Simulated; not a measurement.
# RbBr: thermal expansion from first principles

RbBr (space group Fm3̄m, No. 225); a = 6.668 Å. Computed with LDA phonons from the program in the quasi-harmonic approximation.

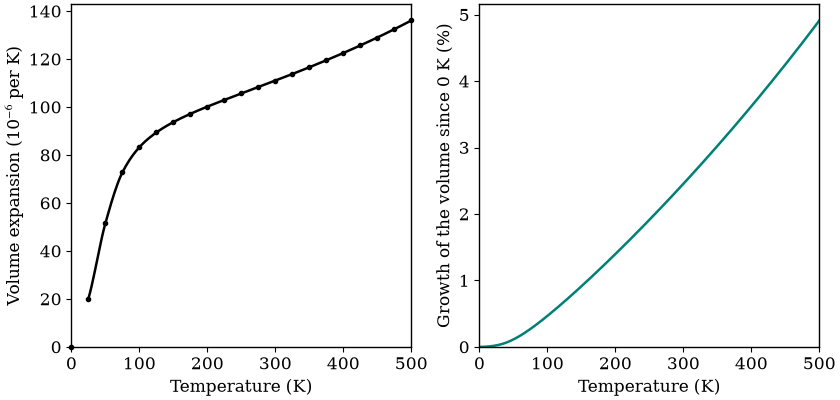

At 300 K the volume grows by 111.0 × 10⁻⁶ per kelvin, which is 37.0 × 10⁻⁶ for a length. From 0 to 500 K the volume grows by 4.91 % in all. The quasi-harmonic approximation behind this lets the phonons depend on the volume and on nothing else, which fails near melting.

Measured cost: 90 s on 4 threads of Arm Neoverse V1, shared host (DFPT phonons, LDA, RbBr, 2 atoms, k-mesh 8×8×8, cutoff 420 eV, q-mesh 4×4×4).
